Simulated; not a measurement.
# CdS (P6_3mc):V_Cd, thermodynamic levels from a 72-atom cell

Charge states of V_Cd in CdS (P6_3mc), set against the band edges. Model: a cell of 72 host atoms with 1 Cd taken out.

Calculated with an electronic-structure code; place-levels on r2SCAN runs: charge-transition levels and formation energies with image-charge correction and potential alignment at the atomic sites; PAW set soft_1.

### Step 1. Starting point

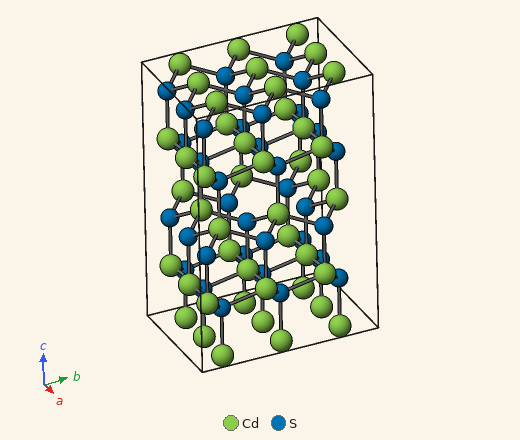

The cell as given, slightly off an axis (cadmium green, sulfur blue). Some periodic images of atoms are drawn too.

The cell holds 71 atoms: 35 Cd and 36 S. Its edges and angles: a = 12.492 Å, b = 12.492 Å, c = 13.535 Å, α = 90.0°, β = 90.0°, γ = 120.0°. It derives from CdS (space group P6_3mc). Nearest the centre at fractional (0.444, 0.556, 0.500): S11 at 2.54 Å, S42 at 2.54 Å, S35 at 2.54 Å, S39 at 2.55 Å, Cd40 at 4.15 Å, Cd9 at 4.15 Å, Cd13 at 4.15 Å, Cd44 at 4.15 Å.

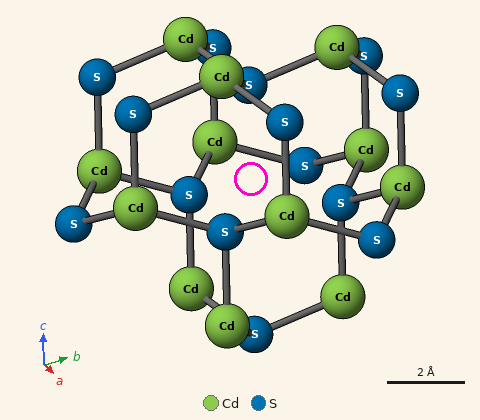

The atoms within 5 Å of the centre. A ring marks the centre wherever it is empty.

As a file:

```xyz
71
Lattice="12.4917 0.0000 0.0000 -6.2458 10.8181 0.0000 0.0000 0.0000 13.5350" Properties=species:S:1:pos:R:3 pbc="T T T"
Cd    2.0819    1.2020    3.3845
Cd    0.0000    2.4040    0.0007
S     2.0819    1.2020    5.9344
S     0.0000    2.4040    2.5506
Cd    2.0819    1.2020   10.1520
Cd    0.0000    2.4040    6.7682
S     2.0819    1.2020   12.7019
S     0.0000    2.4040    9.3181
Cd    0.0000    4.8080    3.3845
Cd   -2.0819    6.0101    0.0007
S     0.0000    4.8080    5.9344
S    -2.0819    6.0101    2.5506
Cd    0.0000    4.8080   10.1520
Cd   -2.0819    6.0101    6.7682
S     0.0000    4.8080   12.7019
S    -2.0819    6.0101    9.3181
Cd   -2.0819    8.4141    3.3845
Cd   -4.1639    9.6161    0.0007
S    -2.0819    8.4141    5.9344
S    -4.1639    9.6161    2.5506
Cd   -2.0819    8.4141   10.1520
Cd   -4.1639    9.6161    6.7682
S    -2.0819    8.4141   12.7019
S    -4.1639    9.6161    9.3181
Cd    6.2458    1.2020    3.3845
Cd    4.1639    2.4040    0.0007
S     6.2458    1.2020    5.9344
S     4.1639    2.4040    2.5506
Cd    6.2458    1.2020   10.1520
Cd    4.1639    2.4040    6.7682
S     6.2458    1.2020   12.7019
S     4.1639    2.4040    9.3181
Cd    4.1639    4.8080    3.3845
Cd    2.0819    6.0101    0.0007
S     4.1639    4.8080    5.9344
S     2.0819    6.0101    2.5506
Cd    4.1639    4.8080   10.1520
S     4.1639    4.8080   12.7019
S     2.0819    6.0101    9.3181
Cd    2.0819    8.4141    3.3845
Cd    0.0000    9.6161    0.0007
S     2.0819    8.4141    5.9344
S     0.0000    9.6161    2.5506
Cd    2.0819    8.4141   10.1520
Cd    0.0000    9.6161    6.7682
S     2.0819    8.4141   12.7019
S     0.0000    9.6161    9.3181
Cd   10.4097    1.2020    3.3845
Cd    8.3278    2.4040    0.0007
S    10.4097    1.2020    5.9344
S     8.3278    2.4040    2.5506
Cd   10.4097    1.2020   10.1520
Cd    8.3278    2.4040    6.7682
S    10.4097    1.2020   12.7019
S     8.3278    2.4040    9.3181
Cd    8.3278    4.8080    3.3845
Cd    6.2458    6.0101    0.0007
S     8.3278    4.8080    5.9344
S     6.2458    6.0101    2.5506
Cd    8.3278    4.8080   10.1520
Cd    6.2458    6.0101    6.7682
S     8.3278    4.8080   12.7019
S     6.2458    6.0101    9.3181
Cd    6.2458    8.4141    3.3845
Cd    4.1639    9.6161    0.0007
S     6.2458    8.4141    5.9344
S     4.1639    9.6161    2.5506
Cd    6.2458    8.4141   10.1520
Cd    4.1639    9.6161    6.7682
S     6.2458    8.4141   12.7019
S     4.1639    9.6161    9.3181
```

Screening for the image-charge correction: ε∞ = (6.29, 6.29, 6.38), ε0 = (9.82, 9.82, 10.49), computed on the host (DFPT, PBEsol, on the r2SCAN cell), and a cell off the functional's own equilibrium shifts the ionic part.

The cell's shortest repeat is 12.5 Å.

### Step 2. Charge states

Levels follow from differences of total energies between charge states, each relaxed by itself.

Random displacements of about 0.05 Å break the site symmetry at the start, so that the relaxation can reach a distorted minimum if there is one. Forces are taken at one point at (¼, ¼, ¼). The cell holds 2 electrons more than the neutral one, with a uniform background that keeps it neutral on the whole.

The sampling was tested on the host first: at the k-points planned (1x1x1 shifted 0.25 0.25 0.25) its energy lies -0.011 eV an atom from the dense-mesh value, under the bound of 0.02 eV set for this test; that bounds the host's error, not the defect's.

One state's input; the others differ in charge, spin, start and seed, and in occupations where the table says so.

Contents of qm2.relax/input.yaml:

```yaml
crystal:
  lattice:
    - [4.16389211, -3.0e-08, 0.0]
    - [-2.08194603, 3.60603636, 0.0]
    - [0.0, 0.0, 6.76750658]
  atoms:
    - { symbol: Cd, position: [0.66666667, 0.33333333, 0.50010523] }
    - { symbol: Cd, position: [0.33333333, 0.66666667, 0.00010523] }
    - { symbol: S, position: [0.66666667, 0.33333333, 0.87689477] }
    - { symbol: S, position: [0.33333333, 0.66666667, 0.37689477] }
  supercell: [3, 3, 2]
  defects: [{ vacancy: 37 }]
total_charge: -2
basis:
  ecutwfc: 500
  xc_grid: 2
hamiltonian:
  xc: r2scan
  pseudopotentials: { kind: paw, paw: { folder: soft_1 } }
kpoints:
  mp_grid: { grid: [1, 1, 1], shift: [0.25, 0.25, 0.25] }
scf:
  occupations: { method: fixed }
  max_iter: 80
output:
  forces: true
  charged_corrections: { epsilon: [6.29, 6.29, 6.38], static_epsilon: [9.82, 9.82, 10.49] }
relax:
  f_tol: 0.02
  max_steps: 80
  random_displacement: { amplitude: 0.05, seed: 6028 }
checkpoint:
  write: "../qm2.relax.run"
  compress: false
  write_wavefunctions: true
  write_every: 100000
```

The run is started by

```console
> dft run input.yaml --threads 6 --pin off --max-ram 37683MiB --backend cuda --events-out ev --progress --plain --runs-dir out
```

Defect states can disperse in a cell of this size, so the energy is taken again at a 2×2×2 shifted mesh, on the relaxed structure.

The run of this state that the levels use, under r2SCAN:

Contents of qm2.point/input.yaml:

```yaml
crystal:
  checkpoint: "../qm2.relax.run"
  host: checkpoint
total_charge: -2
basis:
  ecutwfc: 500
  xc_grid: 2
hamiltonian:
  xc: r2scan
  pseudopotentials: { kind: paw, paw: { folder: soft_1 } }
kpoints:
  mp_grid: { grid: [2, 2, 2], shift: [0.5, 0.5, 0.5] }
scf:
  occupations: { method: fermi_dirac, width: 0.01 }
  max_iter: 80
output:
  forces: true
  eigenvalues: true
  charged_corrections:
    epsilon: [6.29, 6.29, 6.38]
    static_epsilon: [9.82, 9.82, 10.49]
    defect_position: [0.444444, 0.555556, 0.500053]
  eigenstates: { localisation: true }
  populations: true
  band_densities: [{ bands: [v1, v1] }, { bands: [c1, c1] }]
  write_density: true
  write_potential: true
  volumetric_format: npy
checkpoint:
  read: "../qm2.relax.run"
  write: "../qm2.point.run"
  compress: false
  write_wavefunctions: false
  write_every: 100000
```

Relaxations under r2SCAN at one point at (¼, ¼, ¼); times on 1 × NVIDIA H100 80GB HBM3 with 6 threads of AMD EPYC 7R13 (Zen 3), shared host:

```csv
charge,moment (μB),occupations,outcome,steps,largest displacement against the far atoms (Å),time
−2,0,fixed,converged,5,0.17,21 s
−1,1,fixed,converged,6,0.18,44 s
0,0,fixed,not converged,-,-,11 s
0,0,fermi-dirac,converged,5,0.14,23 s
0,2,fixed,converged,6,0.11,45 s
+1,1,fixed,converged,7,0.18,54 s
+1,3,fixed,converged,4,0.11,32 s
```

Single points under r2SCAN at a 2×2×2 shifted mesh; times on 1 × NVIDIA H100 80GB HBM3 with 6 threads of AMD EPYC 7R13 (Zen 3), shared host:

```csv
charge,moment (μB),occupations,outcome,time
−2,0,fermi-dirac,converged,19 s
−1,1,fermi-dirac,converged,58 s
0,0,fermi-dirac,converged,22 s
0,2,fermi-dirac,converged,51 s
+1,1,fermi-dirac,converged,58 s
+1,3,fermi-dirac,converged,41 s
```

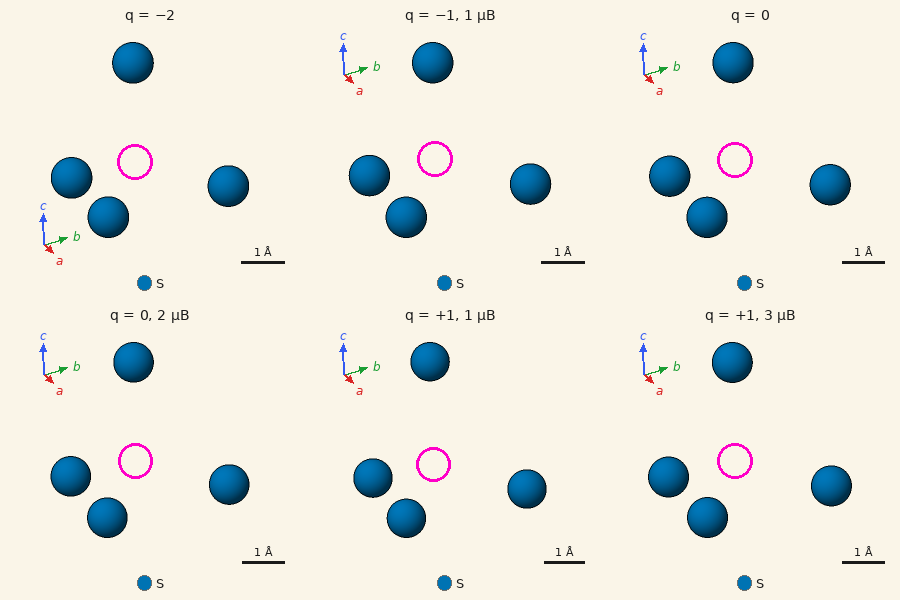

The structures near the centre after relaxation with r2SCAN, by charge. A ring marks the centre wherever it is empty. Bonds to atoms that aren't drawn are left out.

Distances (Å) from the ideal centre to the nearest atoms after relaxation with r2SCAN:

```csv
charge,moment (μB),1.,2.,3.,4.,5.,6.
−2,0,S 2.37,S 2.39,S 2.40,S 2.42,Cd 4.02,Cd 4.03
−1,1,S 2.36,S 2.44,S 2.46,S 2.53,Cd 4.02,Cd 4.03
0,0,S 2.41,S 2.44,S 2.45,S 2.50,Cd 4.05,Cd 4.05
0,2,S 2.45,S 2.46,S 2.48,S 2.54,Cd 4.04,Cd 4.07
+1,1,S 2.37,S 2.50,S 2.54,S 2.65,Cd 4.04,Cd 4.08
+1,3,S 2.45,S 2.50,S 2.52,S 2.53,Cd 4.08,Cd 4.08
```

### Step 3. Placing the levels, r2SCAN

A charged cell interacts with its images and the background, and its potential has another zero than the host's. place-levels removes the first by a point-charge model, screened by the static dielectric constant since the ions have relaxed around the charge, and the second by comparing potentials at atoms far from the defect.

The host is a run of the defect-free crystal in the same cutoffs, grids and k-points, so that basis and sampling errors cancel in part in the differences. The host is run in a cell of 4 atoms on a matching mesh. Its band edges are searched through the zone by a band path, so the gap is smaller than, or equal to, that on the mesh. Chemical potentials are energies per atom of Cd (hcp), run with the same functional and cutoff.

Contents of levels.point.yaml:

```yaml
host:
  run: host.point.run
states: [qm2.point.run, qm1_M1.point.run, q0.point.run, q0_M2.point.run, qp1_M1.point.run, qp1_M3.point.run]
geometry_from:
  qm2.point.run: qm2.relax.run
  qm1_M1.point.run: qm1_M1.relax.run
  q0.point.run: q0.relax_smeared.run
  q0_M2.point.run: q0_M2.relax.run
  qp1_M1.point.run: qp1_M1.relax.run
  qp1_M3.point.run: qp1_M3.relax.run
  host.point.run: host.relax.run
chemical_potentials:
  Cd:
    energy: -8268.253598
    dataset: "<sha256 of the dataset>"
epsilon: [6.29, 6.29, 6.38]
static_epsilon: [9.82, 9.82, 10.49]
vertical:
  - { from: qm2.point.run, to: qm2.point_neutral.run }
  - { from: qm1_M1.point.run, to: qm1_M1.point_neutral.run }
  - { from: qp1_M1.point.run, to: qp1_M1.point_neutral.run }
  - { from: qp1_M3.point.run, to: qp1_M3.point_neutral.run }
```

The run is started by

```console
> dft place-levels levels.point.yaml -- --threads 6 --pin off --max-ram 37683MiB
```

Numbers of over 12 decimals in the logs are rounded to 6 here.

Log:

```text
[... repeated set-up lines and file paths are left out, and long positions are rounded to six places ...]
(+1/0) 0.000 eV above the valence edge (-0.211 eV without the band-filling correction), 1.628 eV under the conduction edge
(0/-1) 0.194 eV above the valence edge, 1.433 eV under the conduction edge
(-1/-2) 0.587 eV above the valence edge, 1.041 eV under the conduction edge
formation energy of charge +1: +4.664 eV with the Fermi level at the valence edge
formation energy of charge 0: +4.664 eV with the Fermi level at the valence edge
formation energy of charge -1: +4.858 eV with the Fermi level at the valence edge
formation energy of charge -2: +5.445 eV with the Fermi level at the valence edge
vertical -2 to 0: no energy, since no alignment is typed
  the change from vertical[0].from (qm2.point.run) to vertical[0].to (qm2.point_neutral.run): by its potential at epsilon [6.29, 6.29, 6.38] it stands at 0.476 0.525 0.465, with an rms radius of about 5.1 Å (2.9 2.9 3.0 Å across the planes of the cell's [...]
vertical -1 to 0: no energy, since no alignment is typed
  the change from vertical[1].from (qm1_M1.point.run) to vertical[1].to (qm1_M1.point_neutral.run): by its spins about the atoms it stands at 0.508 0.502 0.442, with an rms radius of about 4.0 Å (2.5 2.6 1.8 Å across the planes of the cell's vectors); [...]
vertical +1 to 0: no energy, since no alignment is typed
  the change from vertical[2].from (qp1_M1.point.run) to vertical[2].to (qp1_M1.point_neutral.run): by its potential at epsilon [6.29, 6.29, 6.38] it stands at 0.487 0.548 0.545, with an rms radius of about 4.0 Å (1.6 1.8 3.2 Å across the planes of the cell's [...]
vertical +1 to 0: no energy, since no alignment is typed
  the change from vertical[3].from (qp1_M3.point.run) to vertical[3].to (qp1_M3.point_neutral.run): by its potential at epsilon [6.29, 6.29, 6.38] it stands at 0.469 0.517 0.503, with an rms radius of about 3.8 Å (1.7 1.7 3.0 Å across the planes of the cell's [...]
  edges by r2scan, gap 1.628 eV; the host is sampled to repeats of 24.98 Å
  the defect's cells are sampled to repeats of 24.98 Å, like sampling
  charge +1: -322057.5094 eV with its correction of -0.183 eV, at epsilon [9.82, 9.82, 10.49], aligned at sites: -0.3503 eV, mean over 33 atomic sites at or beyond 6.25 Å from the defect at [0.4444, 0.5556, 0.5001], with +0.000000 for the charge's moments and [...]
  states[5] (qp1_M3.point.run): levels filled in part (TS 0.008 eV): its energy is of no whole electron's
  charge 0: +0.000 eV for its dipole among its images, +0.003 omitted
  charge -1: -322044.9059 eV with its correction of +0.421 eV, at epsilon [9.82, 9.82, 10.49], aligned at sites: -0.2536 eV, mean over 33 atomic sites at or beyond 6.25 Å from the defect at [0.4444, 0.5556, 0.5001], with -0.006998 for the charge's moments and [...]
  states[1] (qm1_M1.point.run): levels filled in part (TS 0.005 eV): its energy is of no whole electron's
  charge -2: -322038.0092 eV with its correction of +1.103 eV, at epsilon [9.82, 9.82, 10.49], aligned at sites: -0.2175 eV, mean over 33 atomic sites at or beyond 6.25 Å from the defect at [0.4444, 0.5556, 0.5001], with +0.000000 for the charge's moments and [...]
  charge +1: states[4] (qp1_M1.point.run) stands 0.032 eV higher, with a moment of 1.00 μB against 3.00
  states[4] (qp1_M1.point.run): levels filled in part (TS 0.008 eV): its energy is of no whole electron's
  charge 0: states[2] (q0.point.run) stands 0.072 eV higher, with a moment of 0.00 μB against 2.00
  states[2] (q0.point.run): levels filled in part (TS 0.014 eV): its energy is of no whole electron's
  of states[5] (qp1_M3.point.run): it parts from the run at its places by a charge that spreads by about 3 Å along one vector (2.3 Å or more is wide), by its potential at epsilon [6.29, 6.29, 6.38], taken for that of held ions (one typed too small widens it), [...]
  of states[3] (q0_M2.point.run): its displacements don't fall off away from the defect: farther atoms stand 0.015 Å off the host's places. [...]
  of states[1] (qm1_M1.point.run): it parts from the run at its places by a charge that spreads by about 2.6 Å along one vector (1.9 Å or more is wide), by the spins about the atoms, where the cell does not tell a trapped carrier from a band state. [...]
  of states[0] (qm2.point.run): it parts from the run at its places by a charge that spreads by about 2.9 Å along one vector (1.9 Å or more is wide), by its potential at epsilon [6.29, 6.29, 6.38], taken for that of held ions (one typed too small widens it), [...]
  of states[4] (qp1_M1.point.run): it parts from the run at its places by a charge that spreads by about 3.2 Å along one vector (2.3 Å or more is wide), by its potential at epsilon [6.29, 6.29, 6.38], taken for that of held ions (one typed too small widens [...]
  of states[2] (q0.point.run): its displacements don't fall off away from the defect: farther atoms stand 0.016 Å off the host's places. [...]
  of vertical[0].from (qm2.point.run): it parts from the run at its places by a charge that spreads by about 2.9 Å along one vector (1.9 Å or more is wide), by its potential at epsilon [6.29, 6.29, 6.38], taken for that of held ions (one typed too small [...]
  vertical[0].to (qm2.point_neutral.run): levels filled in part (TS 0.010 eV): its energy is of no whole electron's
  vertical[1].from (qm1_M1.point.run): levels filled in part (TS 0.005 eV): its energy is of no whole electron's
  of vertical[1].from (qm1_M1.point.run): stability_check_not_made; [...]
  vertical[1].to (qm1_M1.point_neutral.run): levels filled in part (TS 0.014 eV): its energy is of no whole electron's
  vertical[2].from (qp1_M1.point.run): levels filled in part (TS 0.008 eV): its energy is of no whole electron's
  of vertical[2].from (qp1_M1.point.run): its moments are held at its close (magnetization.spin_locking), by a field of 0.048 eV a Bohr magneton, and its energy and levels are of the state that this holds: a run that lets them go can end lower; [...]
  vertical[2].to (qp1_M1.point_neutral.run): levels filled in part (TS 0.017 eV): its energy is of no whole electron's
  vertical[3].from (qp1_M3.point.run): levels filled in part (TS 0.008 eV): its energy is of no whole electron's
  of vertical[3].from (qp1_M3.point.run): its moments are held at its close (magnetization.spin_locking), by a field of 0.016 eV a Bohr magneton, and its energy and levels are of the state that this holds: a run that lets them go can end lower; [...]
  vertical[3].to (qp1_M3.point_neutral.run): levels filled in part (TS 0.016 eV): its energy is of no whole electron's
```

The job ended after 0.62 s (6 threads of AMD EPYC 7R13 (Zen 3), shared host).

[end of part 1 of 2]

[Logs are printed without paths, hosts, clocks, repeated set-up lines and the standing remarks that a program may print on its own settings, such as how far it seeks lower states.]

[Hosts, paths, dates, database ids (printed as entryN), source tags and the programs' standing remarks are cut or masked in the printed files.]

[Where a table of states has a column of steps, it counts the stored structures, which are thinned; the runs took as many ionic steps or more.]

[A defect's name tells the site on which it was built; relaxed atoms can leave that site.]

[For some hosts the program warned that the k-mesh of the response run may be too coarse for force constants and the static dielectric constant; such warnings are not shown here.]
